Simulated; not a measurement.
# Geometry relaxation of CsLiAcO3 (part 1 of 2)

- system: CsLiAcO3 (R3m, 6 atoms in the cell)
- method: DFT PBE, scalar-relativistic, plane waves, PAW, no spin polarisation

The structure derives from a Materials Project entry.

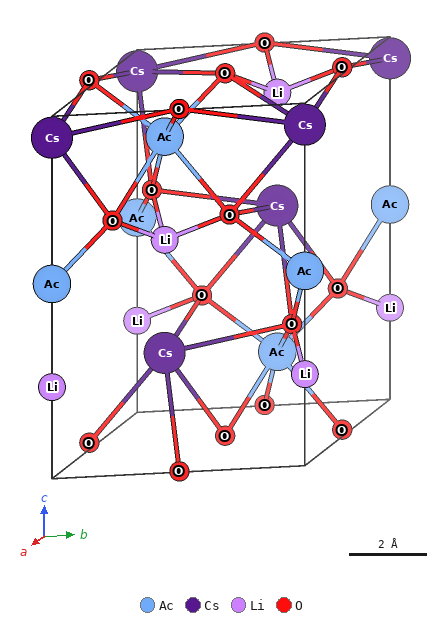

The starting structure (ball-and-stick view of the cell 3 times as large as that of the calculation, set on its symmetry axes, seen slightly off an axis).

Input file:
```yaml
crystal:
  lattice:
    - [3.3659973817, 1.9433594944, 3.2861253142]
    - [-3.3659973817, 1.9433594944, 3.2861253142]
    - [0.0, -3.8867189889, 3.2861253142]
  atoms:
    - { symbol: Ac, position: [0.53753267, 0.53753267, 0.53753267] }
    - { symbol: Cs, position: [0.940858, 0.940858, 0.940858] }
    - { symbol: Li, position: [0.25274867, 0.25274867, 0.25274867] }
    - { symbol: O, position: [0.49407, 0.031206, 0.49407] }
    - { symbol: O, position: [0.49407, 0.49407, 0.031206] }
    - { symbol: O, position: [0.031206, 0.49407, 0.49407] }
basis:
  ecutwfc: 600
  ecutrho_ratio: 5
kpoints:
  mp_grid: { grid: [4, 4, 4] }
hamiltonian:
  xc: pbe
scf:
  occupations: { method: gaussian, width: 0.05 }
output:
  forces: true
  stress: true
  eigenvalues: true
relax:
  f_tol: 0.04
  max_steps: 40
  cell: { stress_tol: 0.4, fix: [volume] }
```

Run on 8 threads of Arm Neoverse V1, 24 GiB of memory available, shared host.

Run as:
```bash
dft run input.yaml --threads 8 --pin off --max-ram 12288MiB --backend cpu --events-out ev --progress --plain --runs-dir out
```

What the program printed:
```
Engine: dft, aarch64-unknown-linux-gnu
Pseudopotentials: kind: paw
Pseudopotential: Ac, paw, valence charge 21, recommended cutoff 590 eV (normal), Ac.paw
Pseudopotential: Cs, paw, valence charge 9, recommended cutoff 420 eV (normal), Cs.paw
Pseudopotential: Li, paw, valence charge 3, recommended cutoff 420 eV (normal), Li.paw
Pseudopotential: O, paw, valence charge 6, recommended cutoff 420 eV (normal), O.paw
Functional definition: PBE
  parameter kappa = 0.804
  parameter beta = 0.06672455060314922
  exchange = pbe_x(kappa = kappa, mu = beta*pi^2/3)
  correlation = pbe_c(beta = beta)
Crystal: 6 atoms, lattice volume = 128.974 Å³
Basis set: ecut = 600 eV, 4333 PW (Γ), exchange–correlation on 96×96×96 points (8 copies of the dense FFT grid, shifted against one another)
Bands: 32, of which v1, the nominal top of the filled ones, is band 26 counted from 1 (25 counted from 0)
Symmetry: 6 space group operations
Space group: R3m (ITA 160), of the structure as read, at distance tolerance 5.1e-5 Å
k-points: 13 of 64 (time reversal used)
Non-local potential: Ac, projectors of the file, l = 0: 3, l = 1: 3, l = 2: 3, l = 3: 3
Non-local potential: Cs, projectors of the file, l = 0: 3, l = 1: 2, l = 2: 2, l = 3: 2
Non-local potential: Li, projectors of the file, l = 0: 3, l = 1: 2, l = 2: 1
Non-local potential: O, projectors of the file, l = 0: 2, l = 1: 2, l = 2: 1
PAW form: soft (Blöchl's): semilocal exchange-correlation on the pseudo side does not see the compensation charge
PAW one-centre angular grid: Ac, 590 points (default); XC on 64 Gauss nodes
PAW one-centre angular grid: Cs, 194 points (default); XC on 64 Gauss nodes
PAW one-centre angular grid: Li, 110 points (default); XC on 64 Gauss nodes
PAW one-centre angular grid: O, 110 points (default); XC on 64 Gauss nodes
Initial density: superposition of atomic densities (chi_scale 0.1, normalization cell, long waves kept (reshape's long-wave potential 0.00 eV rms))
Initial wavefunctions: pseudopotential atomic-orbital guess
Functional: x = pbe(κ = 0.804, μ = 0.2195149727645171), c = pbe(β = 0.06672455060314922)
SCF iter   1: F=—  HF=-23619.481252 eV  |F-HF|=—  |Δ(HF+E_count)|=         —  Δρ=9.48e-2  dr2=1.33e1  ethr=3.10e-3  ⟨swp⟩=15.1  Hψ=2905  notcnv=0
preconditioner: auto → Kerker (q_TF=auto, 2.337 Å⁻¹)  [metal: Δε(μ)=0.017 eV  Ē_g=10.918 eV  σ=0.050 eV  W_gap=0.19  n_scr=26 (ndim 8)  ℏωp=19.3 eV  f_vac=0.000  D(μ)=10.12/eV (n_scr^D=110)]
SCF iter   2: F=—  HF=-23616.829446 eV  |F-HF|=—  |Δ(HF+E_count)|=    2.65e0  Δρ=2.42e-2  dr2=1.54e0  ethr=3.10e-3  ⟨swp⟩=4.5  Hψ=1051  notcnv=0  defer=24
SCF iter   3: F=—  HF=-23616.551614 eV  |F-HF|=—  |Δ(HF+E_count)|=   2.78e-1  Δρ=1.59e-2  dr2=6.17e-1  ethr=3.02e-3  ⟨swp⟩=3.2  Hψ=601  notcnv=0  defer=24
SCF iter   4: F=—  HF=-23616.415834 eV  |F-HF|=—  |Δ(HF+E_count)|=   1.36e-1  Δρ=6.16e-3  dr2=8.50e-2  ethr=1.21e-3  ⟨swp⟩=4.8  Hψ=838  notcnv=0  defer=24
SCF iter   5: F=—  HF=-23616.416084 eV  |F-HF|=—  |Δ(HF+E_count)|=   2.51e-4  Δρ=2.91e-3  dr2=2.18e-2  ethr=1.67e-4  ⟨swp⟩=5.9  Hψ=779  notcnv=0  defer=23
SCF iter   6: F=—  HF=-23616.419195 eV  |F-HF|=—  |Δ(HF+E_count)|=   3.11e-3  Δρ=1.02e-3  dr2=3.26e-3  ethr=4.27e-5  ⟨swp⟩=3.3  Hψ=720  notcnv=0  defer=22
SCF iter   7: F=—  HF=-23616.419576 eV  |F-HF|=—  |Δ(HF+E_count)|=   3.81e-4  Δρ=3.62e-4  dr2=2.77e-4  ethr=6.40e-6  ⟨swp⟩=2.0  Hψ=670  notcnv=0  defer=22
SCF iter   8: F=—  HF=-23616.419703 eV  |F-HF|=—  |Δ(HF+E_count)|=   1.27e-4  Δρ=1.33e-4  dr2=3.32e-5  ethr=5.44e-7  ⟨swp⟩=2.0  Hψ=630  notcnv=0  defer=22
SCF iter   9: F=—  HF=-23616.419722 eV  |F-HF|=—  |Δ(HF+E_count)|=   1.91e-5  Δρ=3.22e-5  dr2=2.24e-6  ethr=6.51e-8  ⟨swp⟩=2.0  Hψ=565  notcnv=0  defer=22
SCF iter  10: F=—  HF=-23616.419725 eV  |F-HF|=—  |Δ(HF+E_count)|=   2.65e-6  Δρ=1.35e-5  dr2=2.92e-7  ethr=4.39e-9  ⟨swp⟩=2.2  Hψ=638  notcnv=0  defer=22
SCF iter  11: F=-23616.419725 eV  HF=-23616.419725 eV  |F-HF|=4.98e-9  |Δ(HF+E_count)|=   2.64e-7  Δρ=4.12e-6  dr2=2.03e-8  ethr=1.96e-10  ⟨swp⟩=17.0  Hψ=2839  notcnv=0
SCF 1 converged in 11 iterations: F = -23616.419725 eV  dr2 = 2.03e-8
  greatest PAW one-centre occupation: 1.000 electrons in one spin orbital (limit 2), on the Li atom at site 2 (counted from 0), in its partial waves of l = 0
relax step   1: F+E_penalty+E_count = -23616.41972532 eV  Δ(F+E_penalty+E_count) = +0.000e0 eV  max|allowed force component| = 4.157e-1 eV/Å  Δτ_max = 0.0000 Å  P = -4.805 GPa  Ω = 128.974 Å³  fix = [volume]  reactions: volume -4.805 GPa  (11 SCF iters, dr2 threshold 1.00e-7 eV, accepted)
Initial density: handed on by an earlier stage of this run
Initial wavefunctions: those handed on with the density
iter 1 solved again at ethr=6.78e-5 eV; its pass at ethr=3.10e-3 eV (dr2=3.46e-2 eV) is discarded
SCF iter   1: F=—  HF=-23616.462871 eV  |F-HF|=—  |Δ(HF+E_count)|=         —  Δρ=4.81e-3  dr2=3.60e-2  ethr=6.78e-5  ⟨swp⟩=2.2  Hψ=2561  notcnv=0
preconditioner: auto → LDOS  [metal: Δε(μ)=0.009 eV  Ē_g=12.595 eV  σ=0.050 eV  W_gap=0.10  n_scr=26 (ndim 8)  ℏωp=19.9 eV  f_vac=0.083  D(μ)=9.06/eV (n_scr^D=92)  β→1.0]
SCF iter   2: F=—  HF=-23616.456530 eV  |F-HF|=—  |Δ(HF+E_count)|=   6.34e-3  Δρ=3.07e-3  dr2=1.24e-2  ethr=6.78e-5  ⟨swp⟩=3.2  Hψ=901  notcnv=0
SCF iter   3: F=—  HF=-23616.452906 eV  |F-HF|=—  |Δ(HF+E_count)|=   3.62e-3  Δρ=6.45e-4  dr2=6.68e-4  ethr=2.44e-5  ⟨swp⟩=2.1  Hψ=830  notcnv=0
SCF iter   4: F=—  HF=-23616.452856 eV  |F-HF|=—  |Δ(HF+E_count)|=   5.00e-5  Δρ=2.30e-4  dr2=8.79e-5  ethr=1.31e-6  ⟨swp⟩=2.2  Hψ=698  notcnv=0
SCF iter   5: F=—  HF=-23616.452845 eV  |F-HF|=—  |Δ(HF+E_count)|=   1.09e-5  Δρ=1.04e-4  dr2=1.72e-5  ethr=1.72e-7  ⟨swp⟩=2.2  Hψ=604  notcnv=0
SCF iter   6: F=—  HF=-23616.452843 eV  |F-HF|=—  |Δ(HF+E_count)|=   2.19e-6  Δρ=5.40e-5  dr2=5.06e-6  ethr=3.37e-8  ⟨swp⟩=2.0  Hψ=673  notcnv=0
SCF iter   7: F=—  HF=-23616.452842 eV  |F-HF|=—  |Δ(HF+E_count)|=   1.15e-6  Δρ=2.91e-5  dr2=1.40e-6  ethr=9.92e-9  ⟨swp⟩=2.5  Hψ=700  notcnv=0
SCF iter   8: F=-23616.452841 eV  HF=-23616.452841 eV  |F-HF|=1.50e-7  |Δ(HF+E_count)|=   3.65e-7  Δρ=1.37e-5  dr2=2.42e-7  ethr=1.18e-9  ⟨swp⟩=8.1  Hψ=2014  notcnv=0
SCF 2 converged in 8 iterations: F = -23616.452841 eV  dr2 = 2.42e-7
relax step   2: F+E_penalty+E_count = -23616.45284120 eV  Δ(F+E_penalty+E_count) = -3.312e-2 eV  max|allowed force component| = 1.569e-1 eV/Å  Δτ_max = 0.0741 Å  P = -4.380 GPa  Ω = 128.974 Å³  energy of the carried Pulay correction = +5.679e-17 eV  fix = [volume]  reactions: volume -4.380 GPa  (8 SCF iters, dr2 threshold 6.00e-7 eV, accepted)
iter 1 solved again at ethr=1.04e-5 eV; its pass at ethr=3.10e-3 eV (dr2=5.29e-3 eV) is discarded
SCF iter   1: F=—  HF=-23616.469262 eV  |F-HF|=—  |Δ(HF+E_count)|=         —  Δρ=2.88e-3  dr2=5.51e-3  ethr=1.04e-5  ⟨swp⟩=2.2  Hψ=3088  notcnv=0
preconditioner: auto → LDOS  [metal: Δε(μ)=0.039 eV  Ē_g=12.555 eV  σ=0.050 eV  W_gap=0.38  n_scr=26 (ndim 8)  ℏωp=19.9 eV  f_vac=0.086  D(μ)=7.15/eV (n_scr^D=74)  β→1.0]
SCF iter   2: F=—  HF=-23616.468964 eV  |F-HF|=—  |Δ(HF+E_count)|=   2.98e-4  Δρ=9.45e-4  dr2=8.21e-4  ethr=1.04e-5  ⟨swp⟩=2.0  Hψ=746  notcnv=0
SCF iter   3: F=—  HF=-23616.468937 eV  |F-HF|=—  |Δ(HF+E_count)|=   2.74e-5  Δρ=4.55e-4  dr2=2.59e-4  ethr=1.61e-6  ⟨swp⟩=2.0  Hψ=728  notcnv=0
SCF iter   4: F=—  HF=-23616.468850 eV  |F-HF|=—  |Δ(HF+E_count)|=   8.64e-5  Δρ=1.72e-4  dr2=4.10e-5  ethr=5.08e-7  ⟨swp⟩=2.0  Hψ=598  notcnv=0
SCF iter   5: F=—  HF=-23616.468842 eV  |F-HF|=—  |Δ(HF+E_count)|=   8.29e-6  Δρ=5.92e-5  dr2=5.95e-6  ethr=8.03e-8  ⟨swp⟩=2.1  Hψ=599  notcnv=0
SCF iter   6: F=—  HF=-23616.468841 eV  |F-HF|=—  |Δ(HF+E_count)|=   1.13e-6  Δρ=2.55e-5  dr2=1.04e-6  ethr=1.17e-8  ⟨swp⟩=2.2  Hψ=738  notcnv=0
SCF iter   7: F=-23616.468840 eV  HF=-23616.468840 eV  |F-HF|=2.04e-7  |Δ(HF+E_count)|=   3.27e-7  Δρ=1.27e-5  dr2=2.47e-7  ethr=1.18e-9  ⟨swp⟩=8.7  Hψ=2117  notcnv=0
SCF 3 converged in 7 iterations: F = -23616.468840 eV  dr2 = 2.47e-7
relax step   3: F+E_penalty+E_count = -23616.46884019 eV  Δ(F+E_penalty+E_count) = -1.600e-2 eV  max|allowed force component| = 9.807e-2 eV/Å  Δτ_max = 0.0328 Å  P = -4.035 GPa  Ω = 128.974 Å³  fix = [volume]  reactions: volume -4.035 GPa  (7 SCF iters, dr2 threshold 6.00e-7 eV, accepted)
iter 1 solved again at ethr=1.55e-5 eV; its pass at ethr=3.10e-3 eV (dr2=7.91e-3 eV) is discarded
SCF iter   1: F=—  HF=-23616.473716 eV  |F-HF|=—  |Δ(HF+E_count)|=         —  Δρ=2.55e-3  dr2=8.97e-3  ethr=1.55e-5  ⟨swp⟩=2.2  Hψ=2647  notcnv=0
preconditioner: auto → LDOS  [metal: Δε(μ)=0.039 eV  Ē_g=12.561 eV  σ=0.050 eV  W_gap=0.37  n_scr=26 (ndim 8)  ℏωp=19.9 eV  f_vac=0.088  D(μ)=7.45/eV (n_scr^D=74)  β→1.0]
SCF iter   2: F=—  HF=-23616.472297 eV  |F-HF|=—  |Δ(HF+E_count)|=   1.42e-3  Δρ=1.56e-3  dr2=3.10e-3  ethr=1.55e-5  ⟨swp⟩=2.1  Hψ=833  notcnv=0
SCF iter   3: F=—  HF=-23616.471386 eV  |F-HF|=—  |Δ(HF+E_count)|=   9.11e-4  Δρ=3.60e-4  dr2=1.98e-4  ethr=6.07e-6  ⟨swp⟩=2.0  Hψ=724  notcnv=0
SCF iter   4: F=—  HF=-23616.471356 eV  |F-HF|=—  |Δ(HF+E_count)|=   3.00e-5  Δρ=1.39e-4  dr2=3.07e-5  ethr=3.88e-7  ⟨swp⟩=2.0  Hψ=702  notcnv=0
SCF iter   5: F=—  HF=-23616.471357 eV  |F-HF|=—  |Δ(HF+E_count)|=   8.73e-7  Δρ=6.07e-5  dr2=6.88e-6  ethr=6.01e-8  ⟨swp⟩=2.2  Hψ=598  notcnv=0
SCF iter   6: F=—  HF=-23616.471356 eV  |F-HF|=—  |Δ(HF+E_count)|=   1.51e-6  Δρ=3.08e-5  dr2=1.55e-6  ethr=1.35e-8  ⟨swp⟩=2.0  Hψ=691  notcnv=0
SCF iter   7: F=-23616.471355 eV  HF=-23616.471355 eV  |F-HF|=2.84e-7  |Δ(HF+E_count)|=   4.14e-7  Δρ=1.58e-5  dr2=3.80e-7  ethr=1.18e-9  ⟨swp⟩=8.1  Hψ=2091  notcnv=0
SCF 4 converged in 7 iterations: F = -23616.471355 eV  dr2 = 3.80e-7
relax step   4: F+E_penalty+E_count = -23616.47135492 eV  Δ(F+E_penalty+E_count) = -2.515e-3 eV  max|allowed force component| = 1.069e-1 eV/Å  Δτ_max = 0.0416 Å  P = -3.861 GPa  Ω = 128.974 Å³  energy of the carried Pulay correction = +2.581e-18 eV  fix = [volume]  reactions: volume -3.861 GPa  (7 SCF iters, dr2 threshold 6.00e-7 eV, accepted)
iter 1 solved again at ethr=8.39e-6 eV; its pass at ethr=3.10e-3 eV (dr2=4.28e-3 eV) is discarded
SCF iter   1: F=—  HF=-23616.473173 eV  |F-HF|=—  |Δ(HF+E_count)|=         —  Δρ=1.92e-3  dr2=4.87e-3  ethr=8.39e-6  ⟨swp⟩=3.0  Hψ=2716  notcnv=0
preconditioner: auto → LDOS  [metal: Δε(μ)=0.033 eV  Ē_g=12.551 eV  σ=0.050 eV  W_gap=0.33  n_scr=26 (ndim 8)  ℏωp=19.9 eV  f_vac=0.086  D(μ)=6.79/eV (n_scr^D=62)  β→1.0]
SCF iter   2: F=—  HF=-23616.472301 eV  |F-HF|=—  |Δ(HF+E_count)|=   8.72e-4  Δρ=1.35e-3  dr2=2.02e-3  ethr=8.39e-6  ⟨swp⟩=2.2  Hψ=792  notcnv=0
SCF iter   3: F=—  HF=-23616.471669 eV  |F-HF|=—  |Δ(HF+E_count)|=   6.32e-4  Δρ=2.29e-4  dr2=6.47e-5  ethr=3.95e-6  ⟨swp⟩=2.0  Hψ=721  notcnv=0
SCF iter   4: F=—  HF=-23616.471657 eV  |F-HF|=—  |Δ(HF+E_count)|=   1.19e-5  Δρ=8.04e-5  dr2=1.24e-5  ethr=1.27e-7  ⟨swp⟩=2.0  Hψ=669  notcnv=0
SCF iter   5: F=—  HF=-23616.471656 eV  |F-HF|=—  |Δ(HF+E_count)|=   5.57e-7  Δρ=3.72e-5  dr2=2.80e-6  ethr=2.44e-8  ⟨swp⟩=2.1  Hψ=585  notcnv=0
SCF iter   6: F=-23616.471655 eV  HF=-23616.471656 eV  |F-HF|=4.01e-7  |Δ(HF+E_count)|=   7.11e-7  Δρ=1.82e-5  dr2=5.23e-7  ethr=1.18e-9  ⟨swp⟩=6.5  Hψ=2189  notcnv=0
SCF 5 converged in 6 iterations: F = -23616.471655 eV  dr2 = 5.23e-7
relax step   5: F+E_penalty+E_count = -23616.47165530 eV  Δ(F+E_penalty+E_count) = -3.004e-4 eV  max|allowed force component| = 6.188e-2 eV/Å  Δτ_max = 0.0176 Å  P = -3.897 GPa  Ω = 128.974 Å³  energy of the carried Pulay correction = -3.872e-18 eV  fix = [volume]  reactions: volume -3.897 GPa  (6 SCF iters, dr2 threshold 6.00e-7 eV, accepted)
iter 1 solved again at ethr=2.40e-6 eV; its pass at ethr=3.10e-3 eV (dr2=1.22e-3 eV) is discarded
SCF iter   1: F=—  HF=-23616.472860 eV  |F-HF|=—  |Δ(HF+E_count)|=         —  Δρ=1.23e-3  dr2=1.32e-3  ethr=2.40e-6  ⟨swp⟩=3.0  Hψ=2644  notcnv=0
preconditioner: auto → LDOS  [metal: Δε(μ)=0.036 eV  Ē_g=12.555 eV  σ=0.050 eV  W_gap=0.36  n_scr=26 (ndim 8)  ℏωp=19.9 eV  f_vac=0.085  D(μ)=6.68/eV (n_scr^D=62)  β→1.0]
SCF iter   2: F=—  HF=-23616.472663 eV  |F-HF|=—  |Δ(HF+E_count)|=   1.98e-4  Δρ=7.30e-4  dr2=5.64e-4  ethr=2.40e-6  ⟨swp⟩=2.0  Hψ=749  notcnv=0
SCF iter   3: F=—  HF=-23616.472478 eV  |F-HF|=—  |Δ(HF+E_count)|=   1.85e-4  Δρ=1.15e-4  dr2=1.19e-5  ethr=1.11e-6  ⟨swp⟩=2.0  Hψ=727  notcnv=0
SCF iter   4: F=—  HF=-23616.472450 eV  |F-HF|=—  |Δ(HF+E_count)|=   2.80e-5  Δρ=3.06e-5  dr2=9.35e-7  ethr=2.32e-8  ⟨swp⟩=2.0  Hψ=709  notcnv=0
SCF iter   5: F=-23616.472450 eV  HF=-23616.472450 eV  |F-HF|=1.49e-7  |Δ(HF+E_count)|=   3.90e-7  Δρ=9.88e-6  dr2=1.92e-7  ethr=4.69e-10  ⟨swp⟩=8.5  Hψ=2157  notcnv=0
SCF 6 converged in 5 iterations: F = -23616.472450 eV  dr2 = 1.92e-7
relax step   6: F+E_penalty+E_count = -23616.47245005 eV  Δ(F+E_penalty+E_count) = -7.947e-4 eV  max|allowed force component| = 2.591e-2 eV/Å  Δτ_max = 0.0093 Å  P = -3.897 GPa  Ω = 128.974 Å³  energy of the carried Pulay correction = -3.872e-18 eV  fix = [volume]  reactions: volume -3.897 GPa  (5 SCF iters, dr2 threshold 2.39e-7 eV, accepted)
Initial wavefunctions: pseudopotential atomic-orbital guess (no wavefunctions were taken with the density)
iter 1 solved again at ethr=1.78e-7 eV; its pass at ethr=3.10e-3 eV (dr2=9.08e-5 eV) is discarded
SCF iter   1: F=—  HF=-23616.472351 eV  |F-HF|=—  |Δ(HF+E_count)|=         —  Δρ=4.39e-5  dr2=2.17e-7  ethr=1.78e-7  ⟨swp⟩=4.7  Hψ=3911  notcnv=0
preconditioner: auto → LDOS  [metal: Δε(μ)=0.035 eV  Ē_g=12.557 eV  σ=0.050 eV  W_gap=0.35  n_scr=26 (ndim 8)  ℏωp=19.9 eV  f_vac=0.086  D(μ)=6.73/eV (n_scr^D=62)  β→1.0]
SCF iter   2: F=—  HF=-23616.472457 eV  |F-HF|=—  |Δ(HF+E_count)|=   1.06e-4  Δρ=6.52e-6  dr2=7.50e-8  ethr=4.26e-10  ⟨swp⟩=2.2  Hψ=752  notcnv=0
SCF iter   3: F=—  HF=-23616.472457 eV  |F-HF|=—  |Δ(HF+E_count)|=   1.48e-8  Δρ=3.64e-6  dr2=2.44e-8  ethr=1.47e-10  ⟨swp⟩=2.8  Hψ=708  notcnv=0
SCF iter   4: F=—  HF=-23616.472457 eV  |F-HF|=—  |Δ(HF+E_count)|=   6.46e-9  Δρ=2.01e-6  dr2=4.82e-9  ethr=4.79e-11  ⟨swp⟩=2.0  Hψ=745  notcnv=0
SCF iter   5: F=-23616.472457 eV  HF=-23616.472457 eV  |F-HF|=8.73e-11  |Δ(HF+E_count)|=   1.92e-9  Δρ=4.63e-7  dr2=2.17e-10  ethr=7.53e-12  ⟨swp⟩=7.8  Hψ=1880  notcnv=0
SCF 7 converged in 5 iterations: F = -23616.472457 eV  dr2 = 2.17e-10
relax step   7: F+E_penalty+E_count = -23616.47245725 eV  Δ(F+E_penalty+E_count) = -7.208e-6 eV  max|allowed force component| = 2.594e-2 eV/Å  Δτ_max = 0.0000 Å  P = -3.898 GPa  Ω = 128.974 Å³  fix = [volume]  reactions: volume -3.898 GPa  stress off target by 3.83e-2 GPa on what of the cell is left free  SCF on the basis re-selected at this cell (its energy is not comparable with the rows above)  (5 SCF iters)
```

The PBE fixed-volume relaxation behind this (6 atoms in its input) took 14 s on 8 threads of Arm Neoverse V1. The machine was shared, so the time is rough. The program was a development build.
